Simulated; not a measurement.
# GeO (singlet): correlated methods under varied settings at distance Ge1–O2 = 1.623 Å

What do other methods and options give for GeO (singlet) at this geometry, and how long do they take?

Program: an electronic-structure code, Gaussian basis. Level of theory: the settings change from run to run. These are calculated values, not measurements.

20 further runs of the same task are left out: 1 for a known fault of the program, 14 that didn't finish, 5 set aside as unsound or not needed.

### Step 1. The system

The geometry derives from a PBE0/def2-TZVP stationary point (not a proven minimum). One bond is set to the value named and the two fragments are kept rigid. No spin-orbit coupling is included. The filled d shell of Ge may be among the frozen orbitals whatever the setting's name suggests; the logs give the count.

2 atoms, charge 0, spin multiplicity 1.

Atoms are counted from 1 here; the program's logs count them from 0.

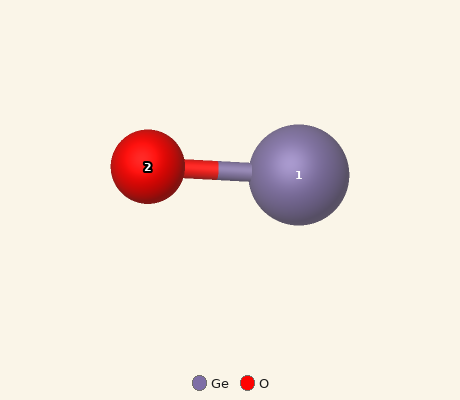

The geometry (germanium purple, oxygen red); atoms are numbered from 1 in the order of the file.

### Step 2. CCSD(T) on RHF/aug-cc-pVDZ

Contents of in.yaml:

```yaml
crystal:
  periodic: [false, false, false]
  atoms:
    - {symbol: Ge, position_ang: [0.000000, 0.000000, 0.000000]}
    - {symbol: O, position_ang: [0.000000, 0.000000, 1.622593]}
basis:
  gaussian: {orbitals: aug-cc-pVDZ}
magnetization: {spin_polarized: false}
correlation: {method: ccsd_t, electrons: outside_noble_gas}
```

On the command line:

```sh
$ dft run in.yaml --threads 1 --pin off --events-out ev --progress --plain --max-ram 2393MiB
```

Log, cut to the lines that bear on the results:

```text
Functional definition: HF
  name "HF"
  cite "Fock, Z. Phys. 61, 126 (1930) doi:10.1007/BF01340294"
  parent pbe
[...]
629 factors; integrals over basis functions are off by at most 9.9e-4 eV
[...]
mean field -58509.88410077 eV, -2150.1985812793 hartree, gradient 2.3e-6 eV, S^2 0.000000; 0 other end points of the search recorded, 0 dependent functions left out
15 core orbitals not correlated: weight in the atoms' cores, before any rotation towards them, 0.987 or more for the frozen orbitals, at most 0.012 for the correlated occupied ones
reference -58509.88410077 eV, -2150.1985812793 hartree; 5, 5 occupied and 39, 39 virtual orbitals, 629 factors
second order -8.09551671 eV of doubles, -0.00000000 eV of singles
cycle   1  -7.44235302 eV  change    6.5e-1 eV  update   1.7e-1
[...]
cycle  12  -8.00937622 eV  change    2.0e-6 eV  update   3.7e-6
perturbative correction -0.41348770 eV, -0.0151953927 hartree
Total energy: -58518.30696469 eV, -2150.5081158192 hartree
```

Run time: 0.72 s. Hardware: 1 thread of Intel Xeon 6975P-C, shared host.

From the report: correlation -8.4229 eV; T1 0.034; largest double amplitude 0.05.

### Step 3. BCCD(T) on RHF/cc-pVDZ

Contents of in.yaml:

```yaml
crystal:
  periodic: [false, false, false]
  atoms:
    - {symbol: Ge, position_ang: [0.000000, 0.000000, 0.000000]}
    - {symbol: O, position_ang: [0.000000, 0.000000, 1.622593]}
basis:
  gaussian: {orbitals: cc-pVDZ}
magnetization: {spin_polarized: false}
correlation: {method: bccd_t, electrons: outside_noble_gas}
```

Launched as before.

Log, cut to the lines that bear on the results:

```text
Functional definition: HF
  name "HF"
  cite "Fock, Z. Phys. 61, 126 (1930) doi:10.1007/BF01340294"
  parent pbe
[...]
461 factors; integrals over basis functions are off by at most 5.3e-4 eV
[...]
mean field -58509.47691935 eV, -2150.1836176382 hartree, gradient 6.7e-6 eV, S^2 0.000000; 0 other end points of the search recorded, 0 dependent functions left out
15 core orbitals not correlated: weight in the atoms' cores, before any rotation towards them, 0.987 or more for the frozen orbitals, at most 0.012 for the correlated occupied ones
reference -58509.47691935 eV, -2150.1836176382 hartree; 5, 5 occupied and 21, 21 virtual orbitals, 461 factors
second order -7.66951485 eV of doubles, -0.00000000 eV of singles
cycle   1  -6.89416969 eV  change    7.8e-1 eV  update   1.8e-1
[...]
cycle  10  -7.55535799 eV  change   -1.1e-5 eV  update   1.1e-5
perturbative correction -0.45301797 eV, -0.0166481033 hartree
Total energy: -58517.48529531 eV, -2150.4779200265 hartree
```

Run time: 0.42 s. Hardware: 1 thread of Intel Xeon 6975P-C, shared host.

From the report: correlation -8.0084 eV; largest double amplitude 0.08.

### Step 4. BCCD(T)/cc-pVTZ

Changes to in.yaml since step 3:

```diff
@@ -6,4 +6,5 @@
 basis:
-  gaussian: {orbitals: cc-pVDZ}
+  gaussian: {orbitals: cc-pVTZ, point_charges: [{charge: -0.50, position_ang: [4.733, 0.054, 0.555]}]}
 magnetization: {spin_polarized: false}
+hamiltonian: {xc: {name: PBE}}
 correlation: {method: bccd_t, electrons: outside_noble_gas}
```

Same command.

Log, cut to the lines that bear on the results:

```text
Functional definition: PBE
  name "PBE"
  cite "Perdew, Burke & Ernzerhof, Phys. Rev. Lett. 77, 3865 (1996) doi:10.1103/PhysRevLett.77.3865"
  parent pbe
[...]
466 factors; integrals over basis functions are off by at most 1.4e-3 eV
[...]
mean field -58556.62507028 eV, -2151.9162802268 hartree, gradient 3.7e-6 eV, S^2 0.000000; 0 other end points of the search recorded, 0 dependent functions left out
15 core orbitals not correlated: weight in the atoms' cores, before any rotation towards them, 0.985 or more for the frozen orbitals, at most 0.013 for the correlated occupied ones
reference -58511.31576436 eV, -2150.2511939461 hartree; 5, 5 occupied and 53, 53 virtual orbitals, 466 factors
second order -10.34117541 eV of doubles, -0.59268510 eV of singles
cycle   1  -8.73160089 eV  change     2.1e0 eV  update   2.3e-1
[...]
cycle  12  -9.79698234 eV  change   -2.4e-6 eV  update   2.7e-6
perturbative correction -0.60509984 eV, -0.0222370090 hartree
Total energy: -58521.71784654 eV, -2150.6334634153 hartree
```

Run time: 1.4 s. Hardware: 1 thread of Intel Xeon 6975P-C, shared host.

From the report: correlation -10.4021 eV; largest double amplitude 0.07.

### Step 5. CCSD on RHF/cc-pVTZ-DK

Contents of in.yaml:

```yaml
crystal:
  periodic: [false, false, false]
  atoms:
    - {symbol: Ge, position_ang: [0.000000, 0.000000, 0.000000]}
    - {symbol: O, position_ang: [0.000000, 0.000000, 1.622593]}
basis:
  gaussian: {orbitals: cc-pVTZ-DK}
magnetization: {spin_polarized: false}
correlation: {method: ccsd, electrons: outside_noble_gas}
scf: {omitted_lower_state_checks: [cluster_reference]}
```

Same command.

Log, cut to the lines that bear on the results:

```text
Functional definition: HF
  name "HF"
  cite "Fock, Z. Phys. 61, 126 (1930) doi:10.1007/BF01340294"
  parent pbe
[...]
466 factors; integrals over basis functions are off by at most 1.4e-3 eV
[...]
mean field -59104.24940726 eV, -2172.0411034177 hartree, gradient 1.9e-6 eV, S^2 0.000000; 0 other end points of the search recorded, 0 dependent functions left out
15 core orbitals not correlated: weight in the atoms' cores, before any rotation towards them, 0.983 or more for the frozen orbitals, at most 0.015 for the correlated occupied ones
reference -59104.24940726 eV, -2172.0411034177 hartree; 5, 5 occupied and 53, 53 virtual orbitals, 466 factors
second order -9.39267179 eV of doubles, -0.00000000 eV of singles
cycle   1  -8.61384543 eV  change    7.8e-1 eV  update   1.6e-1
[...]
cycle  11  -9.20297041 eV  change    1.0e-5 eV  update   6.1e-6
Total energy: -59113.45237767 eV, -2172.3793063424 hartree
Relativity: scalar
Checks for a lower state left out: cluster_reference
```

Wall time 0.75 s (1 thread of Intel Xeon 6975P-C, shared host).

From the report: correlation -9.2030 eV; T1 0.033; largest double amplitude 0.07.

### Step 6. NEVPT2(2,3)/6-31G

Contents of in.yaml:

```yaml
crystal:
  periodic: [false, false, false]
  atoms:
    - {symbol: Ge, position_ang: [0.000000, 0.000000, 0.000000]}
    - {symbol: O, position_ang: [0.000000, 0.000000, 1.622593]}
basis:
  gaussian: {orbitals: 6-31G}
correlation: {method: sc_nevpt2, electrons: valence, active_space: {window: {electrons: 2, orbitals: 3}}}
scf: {lower_state_search: light}
```

The command is unchanged.

Log, cut to the lines that bear on the results:

```text
Functional definition: HF
  name "HF"
  cite "Fock, Z. Phys. 61, 126 (1930) doi:10.1007/BF01340294"
  parent pbe
[...]
330 factors; integrals over basis functions are off by at most 5.8e-4 eV
[...]
mean field -58500.32487595 eV, -2149.8472862468 hartree, gradient 5.5e-6 eV, S^2 0.000000; 0 other end points of the search recorded, 0 dependent functions left out
reference -58500.32487595 eV, -2149.8472862468 hartree; 20, 20 occupied and 18, 18 virtual orbitals, 330 factors
state -58501.13077798 eV, -2149.8769026000 hartree
state -58501.13077798 eV, -2149.8769026000 hartree; corrected -58509.94290874 eV, -2150.2007424325 hartree
state -58500.75690670 eV, -2149.8631630839 hartree
state -58500.75690670 eV, -2149.8631630839 hartree; corrected -58510.01650421 eV, -2150.2034470163 hartree
state -58500.75690670 eV, -2149.8631630839 hartree; corrected -58510.01650421 eV, -2150.2034470163 hartree
the orbitals are reached from a further start. From the first start the search ends at -58501.13063669 eV, -2149.8768974078 hartree
WARN: the results are in doubt because another end's mean lies 0.374 eV lower, and its corrected mean 0.074 eV higher
Total energy: -58510.01650421 eV, -2150.2034470163 hartree
In doubt: another end's mean lies 0.374 eV lower, and its corrected mean 0.074 eV higher
```

It took 0.99 s on 1 thread of Intel Xeon 6975P-C, shared host.

From the report: 3 determinants; active occupations 1.96, 0.02, 0.02. The program marks this result as in doubt; its last lines say why.

### Step 7. CCSD on RHF/pcseg-2

Contents of in.yaml:

```yaml
crystal:
  periodic: [false, false, false]
  atoms:
    - {symbol: Ge, position_ang: [0.000000, 0.000000, 0.000000]}
    - {symbol: O, position_ang: [0.000000, 0.000000, 1.622593]}
basis:
  gaussian: {orbitals: pcseg-2}
magnetization: {spin_polarized: false}
correlation: {method: ccsd, electrons: outside_noble_gas}
output: {forces: true}
```

Launched as before.

Log, cut to the lines that bear on the results:

```text
Functional definition: HF
  name "HF"
  cite "Fock, Z. Phys. 61, 126 (1930) doi:10.1007/BF01340294"
  parent pbe
[...]
483 factors; integrals over basis functions are off by at most 1.1e-3 eV
[...]
mean field -58511.53367037 eV, -2150.2592018442 hartree, gradient 2.1e-6 eV, S^2 0.000000; 0 other end points of the search recorded, 0 dependent functions left out
15 core orbitals not correlated: weight in the atoms' cores, before any rotation towards them, 0.985 or more for the frozen orbitals, at most 0.014 for the correlated occupied ones
reference -58511.53367037 eV, -2150.2592018442 hartree; 5, 5 occupied and 53, 53 virtual orbitals, 483 factors
second order -9.21646295 eV of doubles, -0.00000000 eV of singles
cycle   1  -8.49704107 eV  change    7.2e-1 eV  update   1.6e-1
[...]
cycle  12  -9.06518114 eV  change   -5.4e-6 eV  update   1.6e-6
[...]
Total energy: -58520.59885151 eV, -2150.5923411065 hartree
Atom 0 at     0.000000     0.000000     0.000000 Å, force     0.000000    -0.000000    -0.345122 eV/Å
Atom 1 at     0.000000     0.000000     1.622593 Å, force     0.000000     0.000000     0.345122 eV/Å
Dipole moment:    -0.000000    -0.000000    -0.733077 e Å
```

Wall time 1.7 s (1 thread of Intel Xeon 6975P-C, shared host).

From the report: correlation -9.0652 eV; T1 0.032; largest double amplitude 0.06.

### Step 8. The runs in one table

 † marks a result that the program doubts.

```csv
level,correlated,functions,energy (eV),time
CCSD(T) on RHF/aug-cc-pVDZ,outside noble gas,59,-58518.3070,0.72 s
BCCD(T) on RHF/cc-pVDZ,outside noble gas,41,-58517.4853,0.42 s
"BCCD(T)/cc-pVTZ (beside a point charge, on PBE orbitals)",outside noble gas,73,-58521.7178,1.4 s
CCSD on RHF/cc-pVTZ-DK,outside noble gas,73,-59113.4524,0.75 s
"NEVPT2(2,3)/6-31G †",valence,38,-58510.0165,0.99 s
CCSD on RHF/pcseg-2,outside noble gas,73,-58520.5989,1.7 s
```

### Step 9. What came out

| quantity | value |
| --- | --- |
| runs | 6 |
| quickest | BCCD(T) on RHF/cc-pVDZ, 0.42 s |
| slowest | CCSD on RHF/pcseg-2, 1.7 s |

Total energies in different bases, with other cores or another treatment of relativity can't be set against each other. CCSD on RHF/pcseg-2 took 4 times as long as BCCD(T) on RHF/cc-pVDZ; the jobs differ in more than the method.
